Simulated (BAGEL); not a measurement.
# CH6Si (methylsilane): PBE0/def2-TZVP (density fitting with cc-pvqz-jkfit)

What is the energy change on altering one bond length of CH6Si (methylsilane) at PBE0/def2-TZVP (density fitting with cc-pvqz-jkfit)? 

The calculation is run with BAGEL 1.2.2.

2 further runs of the same task are left out: 2 set aside as unsound or not needed.

**Measured values to compare with.**

From NIST CCCBDB, for the gas: dipole moment 0.74 D.

The results are compared with them further down.

### Step 1. The system as given

CH6Si: 8 atoms, total charge 0, spin state singlet. As SMILES, `C[SiH3]`. The shape is that of a PBE0-D4/def2-TZVP optimisation.

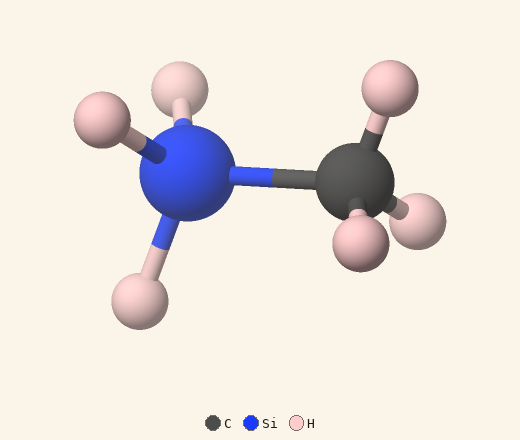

The structure, seen from a chosen angle (carbon dark grey, silicon blue, hydrogen pink).

### Step 2. The energy at PBE0/def2-TZVP (density fitting with cc-pvqz-jkfit)

File dft.json:

```json
{ "bagel": [

{
  "title": "molecule",
  "basis": "def2-tzvp.json",
  "df_basis": "cc-pvqz-jkfit",
  "angstrom": true,
  "geometry": [
    { "atom": "C", "xyz": [      -0.181500,       0.239740,      -0.940300 ] },
    { "atom": "Si", "xyz": [       0.162420,      -0.214550,       0.841500 ] },
    { "atom": "H", "xyz": [      -1.240470,       0.112510,      -1.175580 ] },
    { "atom": "H", "xyz": [       0.395470,      -0.391420,      -1.619800 ] },
    { "atom": "H", "xyz": [       0.086600,       1.280720,      -1.133860 ] },
    { "atom": "H", "xyz": [      -0.624960,       0.646220,       1.765390 ] },
    { "atom": "H", "xyz": [       1.605560,      -0.040010,       1.159870 ] },
    { "atom": "H", "xyz": [      -0.203110,      -1.633210,       1.102780 ] }
  ]
},

{
  "title": "ks",
  "xc_func": "pbe0",
  "charge": 0
},

{
  "title": "print",
  "file": "orbitals.molden",
  "orbitals": true
}

]}
```

The basis set def2-TZVP is read from a file made from the Basis Set Exchange's data (not shown).

Started as:

```sh
$ BAGEL_NUM_THREADS=1 BAGEL dft.json > dft.out
```

What it wrote:

```text
* using 1 threads per process

  ===============================================================
  ===============================================================

  *** Geometry ***

  { "atom" : "C", "xyz" : [     -0.342985,      0.453043,     -1.776909 ] },
  { "atom" : "Si", "xyz" : [      0.306929,     -0.405441,      1.590205 ] },
  { "atom" : "H", "xyz" : [     -2.344149,      0.212613,     -2.221524 ] },
  { "atom" : "H", "xyz" : [      0.747330,     -0.739677,     -3.060978 ] },
  { "atom" : "H", "xyz" : [      0.163650,      2.420210,     -2.142685 ] },
  { "atom" : "H", "xyz" : [     -1.181003,      1.221179,      3.336104 ] },
  { "atom" : "H", "xyz" : [      3.034069,     -0.075608,      2.191837 ] },
  { "atom" : "H", "xyz" : [     -0.383822,     -3.086320,      2.083952 ] },

  Number of auxiliary basis functions:      560

  Since a DF basis is specified, we compute 2- and 3-index integrals:
    o Being stored without compression. Storage requirement is 0.048 GB

  Number of basis functions:      104
  Number of electrons      :       26

    * METHOD: MOLECULE                             0.36

  *** Kohn-Sham DFT ***

    * Removing 12740 points whose weight is below 1.00e-10
    * Grid points: 106508

  === Nuclear Repulsion ===
    62.8486559842

       - DIIS with orbital gradients will be used.

  === KS iteration (pbe0 / def2-tzvp.json) ===
      0       -256.49825974          0.17099297           0.38
      1       -203.50752291          0.20308556           0.37
      2       -266.83537676          0.16007518           0.37
      3       -326.97515272          0.08043014           0.38
      4       -329.96611765          0.05476124           0.37
      5       -330.78749196          0.02492639           0.37
      6       -330.92043662          0.01763171           0.39
      7       -331.03144648          0.00732943           0.38
      8       -331.04999090          0.00051983           0.39
      9       -331.05005686          0.00011898           0.39
     10       -331.05006110          0.00001980           0.39
     11       -331.05006124          0.00000293           0.40
     12       -331.05006124          0.00000085           0.40
     13       -331.05006124          0.00000015           0.39
     14       -331.05006124          0.00000003           0.37
     15       -331.05006124          0.00000001           0.38
    * SCF iteration converged.

    * Permanent dipole moment:
           (    0.060183,    -0.079487,     0.311796) a.u.

    * METHOD: KS                                   6.75

    * METHOD: PRINT                                0.03

  ===============================================================
```

It took 7.5 s on 1 thread of Arm Neoverse V1, shared host; peak memory 0.51 GiB.

### Step 3. The distorted shape

File dft.json:

```json
{ "bagel": [

{
  "title": "molecule",
  "basis": "def2-tzvp.json",
  "df_basis": "cc-pvqz-jkfit",
  "angstrom": true,
  "geometry": [
    { "atom": "C", "xyz": [      -0.456629,       0.603163,      -2.365704 ] },
    { "atom": "Si", "xyz": [       0.162420,      -0.214550,       0.841500 ] },
    { "atom": "H", "xyz": [      -1.515599,       0.475933,      -2.600984 ] },
    { "atom": "H", "xyz": [       0.120341,      -0.027997,      -3.045204 ] },
    { "atom": "H", "xyz": [      -0.188529,       1.644143,      -2.559264 ] },
    { "atom": "H", "xyz": [      -0.624960,       0.646220,       1.765390 ] },
    { "atom": "H", "xyz": [       1.605560,      -0.040010,       1.159870 ] },
    { "atom": "H", "xyz": [      -0.203110,      -1.633210,       1.102780 ] }
  ]
},

{
  "title": "ks",
  "xc_func": "pbe0"
},

{
  "title": "print",
  "file": "orbitals.molden",
  "orbitals": true
}

]}
```

The basis set def2-TZVP is read from a file made from the Basis Set Exchange's data (not shown).

Started as:

```sh
$ BAGEL_NUM_THREADS=1 BAGEL dft.json > dft.out
```

What it wrote:

```text
* using 1 threads per process

  ===============================================================
  ===============================================================

  *** Geometry ***

  { "atom" : "C", "xyz" : [     -0.862904,      1.139813,     -4.470533 ] },
  { "atom" : "Si", "xyz" : [      0.306929,     -0.405441,      1.590205 ] },
  { "atom" : "H", "xyz" : [     -2.864067,      0.899383,     -4.915147 ] },
  { "atom" : "H", "xyz" : [      0.227412,     -0.052907,     -5.754602 ] },
  { "atom" : "H", "xyz" : [     -0.356268,      3.106980,     -4.836308 ] },
  { "atom" : "H", "xyz" : [     -1.181003,      1.221179,      3.336104 ] },
  { "atom" : "H", "xyz" : [      3.034069,     -0.075608,      2.191837 ] },
  { "atom" : "H", "xyz" : [     -0.383822,     -3.086320,      2.083952 ] },

  Number of auxiliary basis functions:      560

  Since a DF basis is specified, we compute 2- and 3-index integrals:
    o Being stored without compression. Storage requirement is 0.048 GB

  Number of basis functions:      104
  Number of electrons      :       26

    * METHOD: MOLECULE                             0.35

  *** Kohn-Sham DFT ***

    * Removing 10826 points whose weight is below 1.00e-10
    * Grid points: 108422

  === Nuclear Repulsion ===
    47.4635564406

       - DIIS with orbital gradients will be used.

  === KS iteration (pbe0 / def2-tzvp.json) ===
      0       -249.34462257          0.13998412           0.39
      1       -178.22165208          0.19098335           0.39
      2       -218.07430905          0.15064070           0.38
      3       -328.37175274          0.06345031           0.39
      4       -330.32272600          0.03404255           0.38
      5       -330.69283674          0.02068660           0.39
      6       -330.89859083          0.00129277           0.39
      7       -330.89940740          0.00031641           0.38
      8       -330.89945206          0.00019292           0.39
      9       -330.89947535          0.00001883           0.37
     10       -330.89947549          0.00000419           0.37
     11       -330.89947550          0.00000054           0.38
     12       -330.89947550          0.00000008           0.39
     13       -330.89947550          0.00000003           0.37
     14       -330.89947550          0.00000001           0.37
    * SCF iteration converged.

    * Permanent dipole moment:
           (   -0.024231,     0.032001,    -0.125510) a.u.

    * METHOD: KS                                   6.37

    * METHOD: PRINT                                0.03

  ===============================================================
```

It took 6.9 s on 1 thread of Arm Neoverse V1, shared host; peak memory 0.52 GiB.

### Step 4. Results

Level: PBE0/def2-TZVP (density fitting with cc-pvqz-jkfit).

| quantity | value |
| --- | --- |
| first shape: total energy | -331.05006 Eh |
| first shape: dipole moment | 0.83 D |
| first shape: HOMO energy | -9.23 eV |
| first shape: LUMO energy | 0.69 eV |
| first shape: HOMO–LUMO gap | 9.92 eV |
| distorted shape: total energy | -330.89948 Eh |
| distorted shape: dipole moment | 0.33 D |
| distorted shape: HOMO energy | -6.46 eV |
| distorted shape: LUMO energy | -3.05 eV |
| distorted shape: HOMO–LUMO gap | 3.41 eV |
| energy change with the C1–Si2 bond stretched from 1.871 to 3.367 Å | 4.098 eV |

One bond (distorted shape) is far stretched, which a spin-restricted single reference describes badly; a broken-symmetry solution may lie lower. With the C1–Si2 bond stretched from 1.871 to 3.367 Å the energy rises by 4.10 eV (94 kcal/mol). A restricted reference can't describe the breaking bond well at this length. The measured dipole moment is 0.74 D (NIST CCCBDB); the computed value is 0.09 D (12 %) too high.
